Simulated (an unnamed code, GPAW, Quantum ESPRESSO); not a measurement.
# Angle-resolved view of monolayer PdS2, part 2 of 7

Aim: the bands that angle-resolved photoemission would see on monolayer PdS2, and the vacuum level. Spin–orbit coupling is left out of the bands unless a step names it.

unnamed code, Quantum ESPRESSO 7.5 and GPAW 26.7.0; DFT, PBEsol, plane-wave PAW, default files, scalar-relativistic (the session's first sound run).

So far, gap on the k-mesh (eV): step 3 (relaxation) 1.40.

**4. Bands by layer**

The main run: bands along the zone's path, the projected DOS and the planar potential.

Contents of input.yaml:

```yaml
crystal:
  lattice:
    - [5.3577124963, 0.0, 0.0]
    - [0.0, 5.4705292357, 0.0]
    - [0.0, 0.0, 16.12965]
  atoms:
    - { symbol: S, position: [0.8961074688, 0.8884681342, 0.5402966453] }
    - { symbol: S, position: [0.6038925312, 0.3884681342, 0.5402966453] }
    - { symbol: Pd, position: [0.0, 0.5, 0.5] }
    - { symbol: Pd, position: [0.5, 0.0, 0.5] }
    - { symbol: S, position: [0.3961074688, 0.6115318658, 0.4597033547] }
    - { symbol: S, position: [0.1038925312, 0.1115318658, 0.4597033547] }
kpoints:
  mp_grid: { grid: [6, 6, 1] }
scf:
  occupations: { method: fermi_dirac, width: 0.02 }
  n_extra_bands: 9
hamiltonian:
  xc: pbesol
  pseudopotentials: { kind: paw }
output:
  forces: true
  write_potential: true
  volumetric_format: []
  efg: { contact_densities: true }
  dos:
    projected: true
    de: 0.05
    e_range: [-30, 12]
    method: { smearing: { sigma: 0.12, scheme: gaussian } }
  eigenstates:
    kpoints:
      - [0.5, 0.0, 0.0]
      - [0.45833333, 0.0, 0.0]
      - [0.41666667, 0.0, 0.0]
      - [0.375, 0.0, 0.0]
      - [0.33333333, 0.0, 0.0]
      - [0.29166667, 0.0, 0.0]
      # [... 40 more points ...]
      - [0.5, 0.08333333, 0.0]
      - [0.5, 0.04166667, 0.0]
    e_range: [-8.0, 6.0]
    unfold:
      supercell_matrix: [[1, 0, 0], [0, 1, 0], [0, 0, 1]]
      layers:
        axis: 3
        edges: [0.211713, 0.428704, 0.462801, 0.537199, 0.571295, 0.788286]
```

On the command line:

```sh
$ dft run input.yaml --threads 4 --pin off --max-ram 12288MiB --backend cpu --events-out ev --progress --plain --runs-dir out
```

Numbers of over 12 decimals in the logs are rounded to 6 here.

The program printed:

```text
[...]
Pd: output.efg is read without spin–orbit coupling, which moves field gradients at and beside such atoms by some per cent and up to a factor of two; PAW files take it under magnetization.noncollinear and magnetization.spin_orbit
[...]
Crystal: 6 atoms, lattice volume = 472.752 Å³
Basis set: ecut = 420 eV, 9235 PW (Γ), exchange–correlation on 72×80×216 points (8 copies of the dense FFT grid, shifted against one another)
Bands: 39, of which v1, the nominal top of the filled ones, is band 30 counted from 1 (29 counted from 0)
Symmetry: 4 space group operations
[...]
k-points: 16 of 36
[...]
SCF iter   1: F=—  HF=-17354.611176 eV  |F-HF|=—  |Δ(HF+E_count)|=         —  Δρ=3.20e-3  dr2=3.79e-2  ethr=1.77e-3  ⟨swp⟩=9.2  Hψ=3342  notcnv=0  defer=3
[...]
SCF iter   7: F=-17354.605227 eV  HF=-17354.605227 eV  |F-HF|=6.81e-9  |Δ(HF+E_count)|=   6.21e-7  Δρ=1.54e-6  dr2=1.41e-8  ethr=1.67e-10  ⟨swp⟩=20.7  Hψ=5762  notcnv=0
SCF 1 converged in 7 iterations: F = -17354.605227 eV  dr2 = 1.41e-8
[...]
NSCF: frozen V_eff on 48 k-points
SCF converged after 7 iterations
Free energy (F): -17354.605227 eV
[...]
Internal energy: -17354.605227 eV  (E = F + TS)
E sigma→0 (E₀):  -17354.605227 eV
Fermi energy:    -1.375724 eV
[...]
--- Forces (eV/Å), atoms counted from 1 ---
  atom   1  S      0.01413579    -0.00724647     0.00025716
  atom   2  S     -0.01413579    -0.00724647     0.00025716
  atom   3  Pd    -0.00000000     0.00000000     0.00000000
  atom   4  Pd     0.00000000    -0.00000000     0.00000000
  atom   5  S      0.01413579     0.00724647    -0.00025716
  atom   6  S     -0.01413579     0.00724647    -0.00025716
  max |Σ_I F_I| component: 3.47e-18 eV/Å
--- PAW observables at the nuclei: V_zz in 10²¹ V/m², potentials from the cell's mean, atoms counted from 1 ---
  atom   1  S  V_zz =   +18.247146   η = 0.6131   by run symmetry: allowed
            electrostatic potential = -1622.167269 V   contact ρ = 19704.613726 e/Å³
  atom   2  S  V_zz =   +18.247146   η = 0.6131   by run symmetry: allowed
            electrostatic potential = -1622.167269 V   contact ρ = 19704.613726 e/Å³
  atom   3  Pd V_zz =    -3.075162   η = 0.6308   by run symmetry: allowed
            electrostatic potential = -7232.195409 V   contact ρ = 864355.305717 e/Å³
  atom   4  Pd V_zz =    -3.075162   η = 0.6308   by run symmetry: allowed
            electrostatic potential = -7232.195409 V   contact ρ = 864355.305717 e/Å³
  atom   5  S  V_zz =   +18.247146   η = 0.6131   by run symmetry: allowed
            electrostatic potential = -1622.167269 V   contact ρ = 19704.613726 e/Å³
  atom   6  S  V_zz =   +18.247146   η = 0.6131   by run symmetry: allowed
            electrostatic potential = -1622.167269 V   contact ρ = 19704.613726 e/Å³
--- Band table (eV; the first three rows and the last of 16) ---
  k-point 0: bands = [... 26 lower, -3.6286, -2.9881, -2.9254, -2.0839, 0.1262, 0.3178, 0.5640, 1.2638, ... 5 higher]
  k-point 1: bands = [... 26 lower, -3.6390, -3.0902, -2.9254, -2.1359, 0.0014, 0.2151, 0.4412, 1.2690, ... 5 higher]
  k-point 2: bands = [... 26 lower, -3.5824, -3.2605, -2.8035, -2.1809, -0.1665, -0.1143, 0.4477, 1.0087, ... 5 higher]
  k-point 15: bands = [... 26 lower, -3.4460, -3.4460, -3.0118, -3.0118, -0.6830, -0.6830, 1.4026, 1.4026, ... 5 higher]
```

Elapsed: 8.7 s, on 4 threads of AMD EPYC 9R14 (Zen 4), shared host; peak memory 1.1 GiB; 32 s of CPU time.

This step gave:

- free energy: -17354.6052 eV
- Fermi energy: -1.376 eV
- gap on the k-mesh: 1.394 eV
- zero of energy: valence-band maximum
- share of occupied states in no projected shell: 0.0155 of the occupied states in the window
- ionisation potential, upper face: 5.583 eV
- upper vacuum level less the lowest empty level (Kohn–Sham affinity): 4.189 eV
- ionisation potential, lower face: 5.583 eV

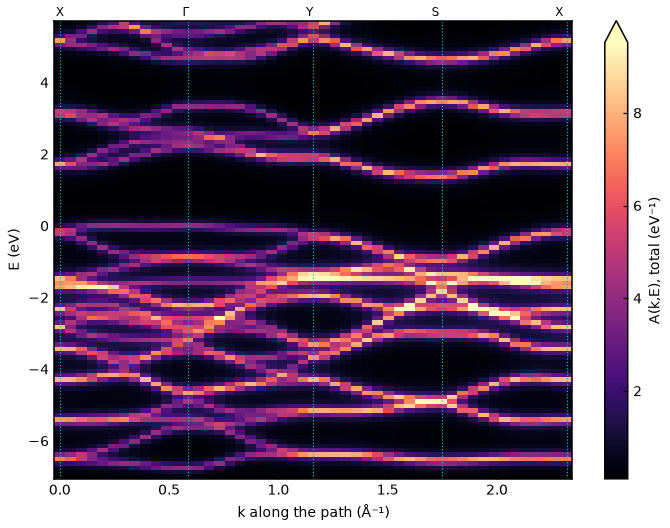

A(k,E), total over k along the path and E. Zero: valence-band maximum.

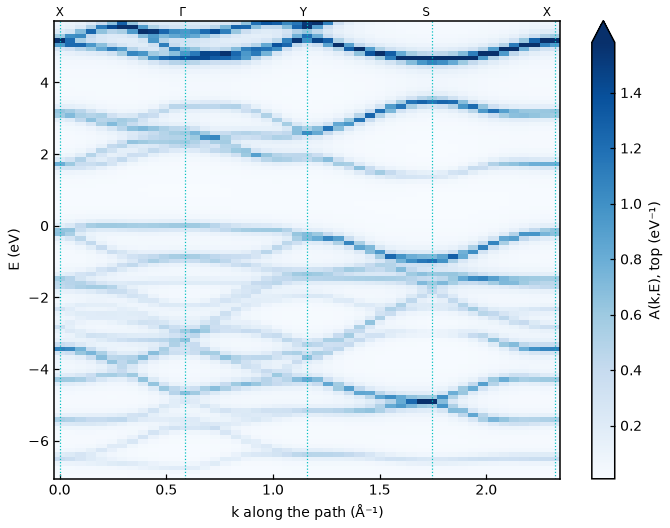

A(k,E), top over k along the path and E. Zero: valence-band maximum.

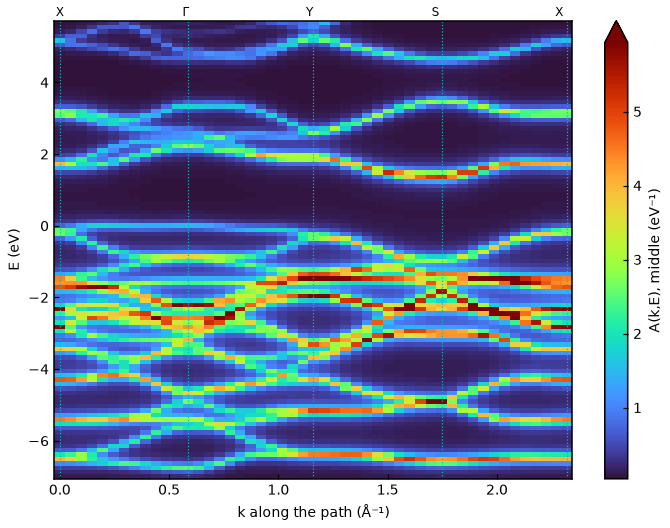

A(k,E), middle over k along the path and E. Zero: valence-band maximum.

Peaks of A(k,E) at the labelled points: for each region the eleven nearest the zero at most, each over 6 % of that point's highest, and the highest may be left out; weight and spread sum the levels within three half widths or 0.3 eV, so near peaks share levels. Peaks of the spectral function, the first 40 of 132 rows:

| point | weight on | E (eV) | A (1/eV) | weight near the peak | rms spread of levels (eV) |
| --- | --- | --- | --- | --- | --- |
| X | total | -5.42 | 8.066 | 2 | 0 |
| X | total | -4.3 | 8.115 | 2 | 0 |
| X | total | -3.42 | 8.249 | 2 | 0 |
| X | total | -2.82 | 8.399 | 2 | 0 |
| X | total | -2.34 | 8.428 | 2 | 0 |
| X | total | -1.66 | 9.417 | 4 | 0.09 |
| X | total | -1.5 | 9.477 | 4 | 0.09 |
| X | total | -0.18 | 8.055 | 2 | 0 |
| X | total | 1.72 | 8.008 | 2 | 0 |
| X | total | 3.14 | 7.986 | 2 | 0 |
| X | total | 5.16 | 7.899 | 2 | 0 |
| X | top | -5.42 | 0.569 | 0.141 | 0 |
| X | top | -4.3 | 0.594 | 0.146 | 0 |
| X | top | -3.42 | 1.101 | 0.273 | 0 |
| X | top | -2.82 | 0.339 | 0.077 | 0 |
| X | top | -2.34 | 0.301 | 0.068 | 0 |
| X | top | -1.66 | 0.536 | 0.251 | 0.089 |
| X | top | -1.5 | 0.656 | 0.251 | 0.089 |
| X | top | -0.18 | 1.044 | 0.261 | 0 |
| X | top | 1.72 | 0.815 | 0.203 | 0 |
| X | top | 3.14 | 0.959 | 0.24 | 0 |
| X | top | 5.16 | 2.37 | 0.601 | 0 |
| X | middle | -5.42 | 4.802 | 1.191 | 0 |
| X | middle | -4.3 | 4.786 | 1.181 | 0 |
| X | middle | -3.42 | 3.867 | 0.923 | 0 |
| X | middle | -2.82 | 5.853 | 1.405 | 0 |
| X | middle | -2.34 | 5.918 | 1.413 | 0 |
| X | middle | -1.68 | 5.951 | 2.343 | 0.089 |
| X | middle | -1.5 | 5.143 | 2.343 | 0.089 |
| X | middle | -0.18 | 4.066 | 1.008 | 0 |
| X | middle | 1.72 | 4.068 | 1.016 | 0 |
| X | middle | 3.14 | 4.077 | 1.022 | 0 |
| X | middle | 5.16 | 1.617 | 0.408 | 0 |
| Γ | total | -3.18 | 7.024 | 3 | 0.127 |
| Γ | total | -2.94 | 6.096 | 3 | 0.147 |
| Γ | total | -2.8 | 5.976 | 3 | 0.153 |
| Γ | total | -2.58 | 5.202 | 2 | 0.114 |
| Γ | total | -2.24 | 8.218 | 2 | 0.012 |
| Γ | total | -1.56 | 4.281 | 1 | 0 |
| Γ | total | -0.88 | 7.07 | 2 | 0.031 |

The DOS has structure finer than the step of the table below, so its rows give means over 1 eV, whole bins alone (the curve runs from -17.4 to 5.68 eV). Peaks (eV: height): total -6.4: 9.92, -3.0: 7.56, -2.3: 10.5, -1.5: 11.3; Pd 4d -6.4: 2.53, -3.0: 4.74, -2.3: 8.09, -1.5: 7.92; S 3p -6.4: 6.97, -4.5: 4.89, 1.8: 3.56, 3.1: 4.78; S 3s -14.8: 6.07, -11.4: 5.86; Pd 5p* 3.1: 0.897, 4.8: 6.16, 5.5: 4.33.

* holds the states left over by the projection beside any projected weight of its own. Table of DOS by E, zero at the valence-band maximum; means over each step; values in states/eV/cell:

| E (eV) | total | Pd 4d | S 3p | S 3s | Pd 5p* | Pd 5s |
| --- | --- | --- | --- | --- | --- | --- |
| -16 | 0.279 | 0.00820 | 0.0235 | 0.245 | 9.5e-5 | 9.2e-4 |
| -15 | 3.71 | 0.142 | 0.413 | 3.13 | 0.00633 | 0.00412 |
| -14 | 0.0123 | 0.00117 | 0.00142 | 0.00967 | 9.2e-6 | 4.8e-7 |
| -13 | 0 | 0 | 0 | 0 | 0 | 0 |
| -12 | 1.87 | 0.189 | 0.218 | 1.44 | 0.0132 | 0.00508 |
| -11 | 2.13 | 0.131 | 0.227 | 1.76 | 0.0172 | 0.00240 |
| -10 | 0 | 0 | 0 | 0 | 0 | 0 |
| -9 | 0 | 0 | 0 | 0 | 0 | 0 |
| -8 | 0 | 0 | 0 | 0 | 0 | 0 |
| -7 | 1.11 | 0.328 | 0.735 | 0.0223 | 0.0171 | 0.00485 |
| -6 | 3.95 | 1.11 | 2.67 | 0.0846 | 0.0738 | 0.0146 |
| -5 | 4.57 | 1.43 | 2.83 | 0.228 | 0.0715 | 0.00683 |
| -4 | 4.11 | 1.38 | 2.51 | 0.136 | 0.0810 | 0.00669 |
| -3 | 5.88 | 3.59 | 2.03 | 0.157 | 0.0954 | 0.00219 |
| -2 | 8.75 | 6.34 | 2.15 | 0.121 | 0.146 | 0.00223 |
| -1 | 5.76 | 3.13 | 2.36 | 0.102 | 0.161 | 0.00780 |
| 0 | 1.88 | 0.477 | 1.32 | 0.0109 | 0.0662 | 0.00197 |
| 1 | 0.377 | 0.140 | 0.194 | 0.0239 | 0.0191 | 1.5e-4 |
| 2 | 3.77 | 0.956 | 2.34 | 0.212 | 0.256 | 5.0e-4 |
| 3 | 3.78 | 0.322 | 2.78 | 0.210 | 0.467 | 3.8e-4 |
| 4 | 0.125 | 0.00675 | 0.0605 | 0.00366 | 0.0540 | 1.3e-5 |
| 5 | 4.17 | 0.0523 | 0.254 | 0.0186 | 3.84 | 4.6e-4 |

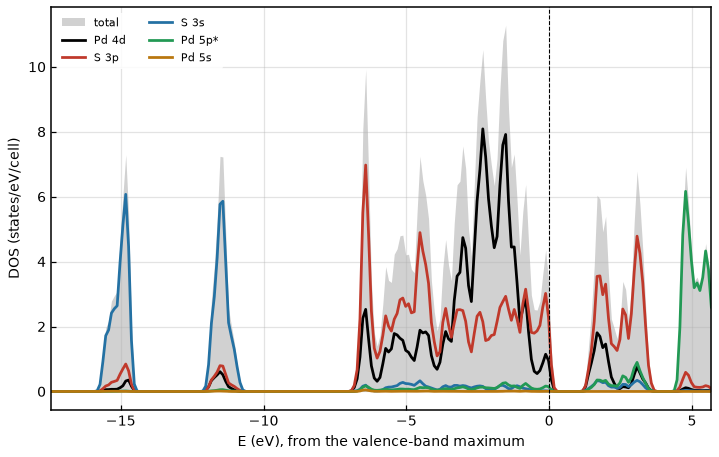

DOS against E.

This run's widths, added to any smearing of the DOS itself: Gaussian 0.3 eV, Lorentzian 0.2 eV plus 0.03 an eV of depth. The intensity by binding energy, zero at the valence-band maximum; values in % of the maximum within 13 eV:

| binding energy (eV) | 21.2 eV | 40.8 eV | 1486.7 eV | 8047.8 eV |
| --- | --- | --- | --- | --- |
| 0 | 22.8 | 13.5 | 15.8 | 12.6 |
| 2 | 90.6 | 91.9 | 92.0 | 73.7 |
| 4 | 36.4 | 24.5 | 28.4 | 25.3 |
| 6 | 28.8 | 16.5 | 20.1 | 17.6 |
| 8 | 1.76 | 1.22 | 1.70 | 2.34 |
| 10 | 0.536 | 0.845 | 2.38 | 6.50 |
| 12 | - | 4.37 | 15.3 | 45.7 |
| 14 | - | 1.24 | 5.29 | 16.6 |
| 16 | - | 1.15 | 5.62 | 18.2 |

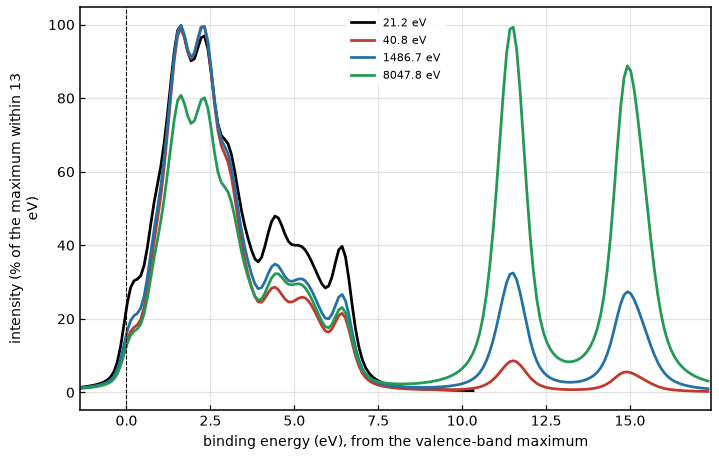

Intensity, plotted against binding energy.

Maxima picked by a test of local sharpness, so broad peaks and shoulders can be missing; peaks within 0.45 eV of a curve's cut are left out. Valence peaks, by row:

| photon energy (eV) | binding energy (eV) | height (% of the maximum within 13 eV) | main shell | its share (%) |
| --- | --- | --- | --- | --- |
| 21.2 | 6.399 | 39.94 | S 3p | 59.78 |
| 21.2 | 4.449 | 48.06 | S 3p | 55.26 |
| 21.2 | 2.299 | 97.25 | Pd 4d | 83.49 |
| 21.2 | 1.599 | 100 | Pd 4d | 80.19 |
| 40.8 | 14.9 | 5.596 | S 3s | 62.28 |
| 40.8 | 11.5 | 8.63 | Pd 4d | 52.38 |
| 40.8 | 6.399 | 21.61 | Pd 4d | 90.06 |
| 40.8 | 5.249 | 25.93 | Pd 4d | 92.49 |
| 40.8 | 4.399 | 28.68 | Pd 4d | 91.32 |
| 40.8 | 2.299 | 100 | Pd 4d | 98.47 |
| 40.8 | 1.599 | 99.12 | Pd 4d | 98.12 |
| 1487 | 14.95 | 27.42 | S 3s | 90.83 |
| 1487 | 11.5 | 32.66 | S 3s | 84.03 |
| 1487 | 6.399 | 26.75 | Pd 4d | 69.21 |
| 1487 | 5.199 | 30.95 | Pd 4d | 73.46 |
| 1487 | 4.449 | 34.94 | Pd 4d | 70.91 |
| 1487 | 2.299 | 99.87 | Pd 4d | 93.82 |
| 1487 | 1.599 | 100 | Pd 4d | 92.53 |
| 8048 | 14.95 | 88.98 | S 3s | 97.86 |
| 8048 | 11.5 | 100 | S 3s | 95.94 |
| 8048 | 6.399 | 23.2 | Pd 4d | 61.5 |
| 8048 | 4.449 | 32.4 | Pd 4d | 58.93 |
| 8048 | 2.299 | 80.38 | Pd 4d | 89.84 |
| 8048 | 1.599 | 80.95 | Pd 4d | 88.12 |

From the valence-band maximum. Table of planar mean, electrostatic potential by z:

| z (Å) | planar mean, electrostatic potential (eV) |
| --- | --- |
| 0 | 5.58 |
| 1 | 5.58 |
| 2 | 5.58 |
| 3 | 5.58 |
| 4 | 5.58 |
| 5 | 5.56 |
| 6 | 5.15 |
| 7 | -2.22 |
| 8 | -13.1 |
| 9 | -3.83 |
| 10 | 4.95 |
| 11 | 5.55 |
| 12 | 5.58 |
| 13 | 5.58 |
| 14 | 5.58 |
| 15 | 5.58 |

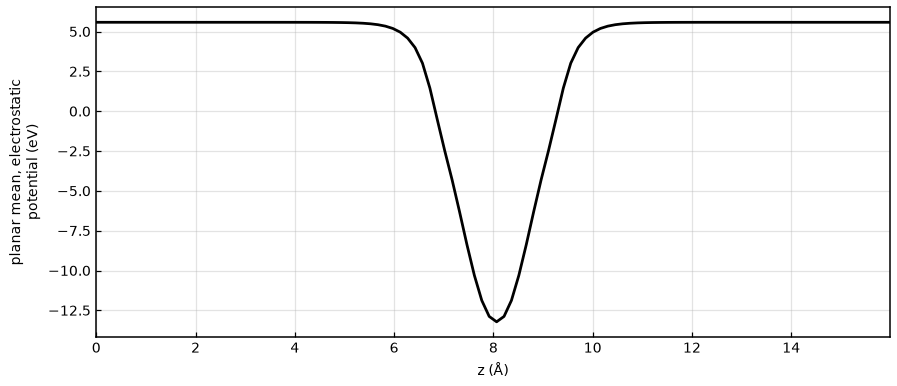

Planar mean, electrostatic potential against z.

The intensity has structure finer than the step of the table below, so its rows give means over 1 eV, whole bins alone (the curve runs from -17.4 to 1.38 eV). Peaks (eV: height): S K-beta -4.5: 100.0; S K-beta, E along x -6.3: 99.9; S K-beta, E along y -6.3: 115, -1.6: 79.2; S K-beta, E along z -4.4: 125, -0.3: 110; S L2,3 -14.9: 88.8, -11.5: 99.1.

Shapes are the site's partial DOS without matrix elements, which overweights lines from ligand s bands. Table of intensity by emission energy less the core level's binding energy, zero at the valence-band maximum; means over each step; values in % of the unpolarised maximum:

| emission energy less the core level's binding energy (eV) | S K-beta | S K-beta, E along x | S K-beta, E along y | S K-beta, E along z | S L2,3 | Pd L-beta2 |
| --- | --- | --- | --- | --- | --- | --- |
| -16 | 3.32 | 2.47 | 3.06 | 4.42 | 18.3 | 2.24 |
| -15 | 7.83 | 6.05 | 7.48 | 9.97 | 71.5 | 2.95 |
| -14 | 3.88 | 3.38 | 3.97 | 4.28 | 16.2 | 3.24 |
| -13 | 2.77 | 2.97 | 3.31 | 2.03 | 6.31 | 3.86 |
| -12 | 7.15 | 8.73 | 9.62 | 3.09 | 45.8 | 5.24 |
| -11 | 7.58 | 8.75 | 10.6 | 3.39 | 51.3 | 5.90 |
| -10 | 3.70 | 4.08 | 4.71 | 2.30 | 4.73 | 6.16 |
| -9 | 4.42 | 4.96 | 5.41 | 2.89 | 1.55 | 7.83 |
| -8 | 8.88 | 10.2 | 11.6 | 4.84 | 0.897 | 12.0 |
| -7 | 38.6 | 46.1 | 56.2 | 13.4 | 1.50 | 20.9 |
| -6 | 76.3 | 94.6 | 97.2 | 37.0 | 3.30 | 32.7 |
| -5 | 89.7 | 93.9 | 80.8 | 94.3 | 7.33 | 44.5 |
| -4 | 84.4 | 76.8 | 69.1 | 107 | 5.06 | 60.2 |
| -3 | 73.1 | 67.0 | 61.5 | 90.8 | 5.43 | 85.0 |
| -2 | 73.7 | 73.7 | 75.8 | 71.5 | 4.19 | 97.9 |
| -1 | 76.4 | 65.1 | 63.9 | 100 | 3.67 | 75.4 |
| 0 | 45.9 | 31.2 | 26.9 | 79.6 | 0.613 | 41.3 |

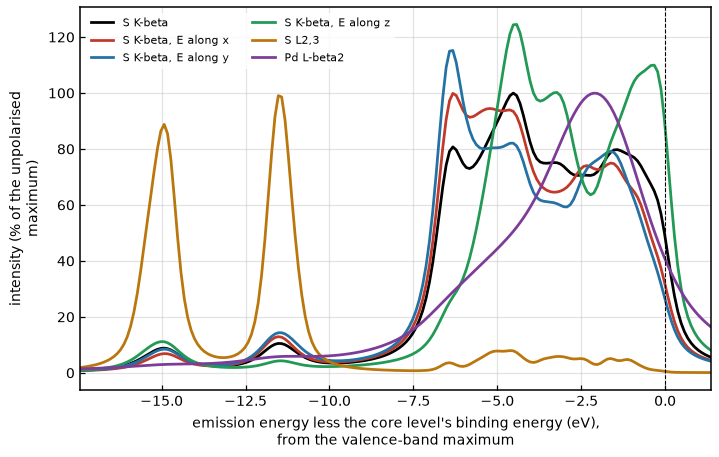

Intensity against emission energy less the core level's binding energy.

Shapes are the site's partial DOS without matrix elements, which overweights lines from ligand s bands. Emission peaks, by row:

| line | energy (eV) | height (%) |
| --- | --- | --- |
| S K-beta | -14.95 | 8.85 |
| S K-beta | -11.5 | 10.56 |
| S K-beta | -6.299 | 80.77 |
| S K-beta | -4.499 | 100 |
| S K-beta | -1.449 | 79.84 |
| S K-beta, E along x | -14.9 | 6.896 |
| S K-beta, E along x | -11.5 | 12.96 |
| S K-beta, E along x | -6.299 | 100.1 |
| S K-beta, E along x | -5.249 | 94.48 |
| S K-beta, E along x | -4.649 | 93.99 |
| S K-beta, E along x | -2.349 | 74.1 |
| S K-beta, E along x | -1.599 | 75.05 |
| S K-beta, E along y | -14.9 | 8.504 |
| S K-beta, E along y | -11.45 | 14.4 |
| S K-beta, E along y | -6.349 | 115.8 |
| S K-beta, E along y | -4.549 | 82.19 |
| S K-beta, E along y | -1.599 | 79.17 |
| S K-beta, E along z | -15 | 11.2 |
| S K-beta, E along z | -4.449 | 124.9 |
| S K-beta, E along z | -3.249 | 100.3 |
| S K-beta, E along z | -0.3487 | 110.2 |
| S L2,3 | -14.95 | 88.86 |
| S L2,3 | -11.5 | 100 |
| S L2,3 | -3.149 | 5.883 |
| S L2,3 | -1.649 | 5.159 |
| Pd L-beta2 | -2.099 | 100 |

Recipe: projected DOS times atomic cross section and asymmetry factor (unpolarised light, 90° from the beam), occupied states only, Fermi edge at 300 K, a Lorentzian width of 0.2 eV growing by 0.03 eV per eV of binding energy, and a resolution of 0.3 eV. Each atom is damped by exp[−depth/(λ cos θ)], θ = 45° from the normal, λ from the universal curve. Curves are cut 10 eV under the photon energy, above any shell that the free atom's threshold puts out of reach, or at the lower edge of the window: 10.4 eV at 21.2 eV, 17.4 eV at 40.8 eV, 17.4 eV at 1486.7 eV and 17.4 eV at 8047.8 eV. A star in tables and legends marks shells that hold the states left over by the projection (1.6 % of the filled ones), a stand-in for orbitals that the files don't project on. Matrix elements of the solid and inelastic losses aren't modelled, nor non-dipole terms, which matter above 3 keV.

Share of each shell in the spectrum's area (%), by photon energy:

| shell | 21.2 eV | 40.8 eV | 1486.7 eV | 8047.8 eV |
| --- | --- | --- | --- | --- |
| S 3s | 0.0 | 3.4 | 19.4 | 52.5 |
| S 3p | 35.4 | 3.6 | 10.1 | 5.1 |
| Pd 4d | 64.6 | 93.0 | 70.3 | 41.9 |

Cross sections used, in Mb an electron:

| shell | 21.2 eV | 40.8 eV | 1486.7 eV | 8047.8 eV |
| --- | --- | --- | --- | --- |
| S 3s | - | 0.21 | 9.8e-4 | 1.5e-5 |
| S 3p | 1.1 | 0.14 | 2.5e-4 | 8.4e-7 |
| Pd 4d | 2.7 | 3.1 | 0.0016 | 6.2e-6 |

[end of part 2 of 7]

[Logs are printed without paths, hosts, clocks, repeated set-up lines and the standing remarks that a program may print on its own settings, such as how far it seeks lower states.]

[Hosts, paths, dates, database ids (printed as entryN), source tags and the programs' standing remarks are cut or masked in the printed files.]

[Maps of the electrostatic potential energy from the unnamed code leave out the sawtooth potential of an applied field or a dipole correction, so their vacuum need not be flat; work functions include it.]
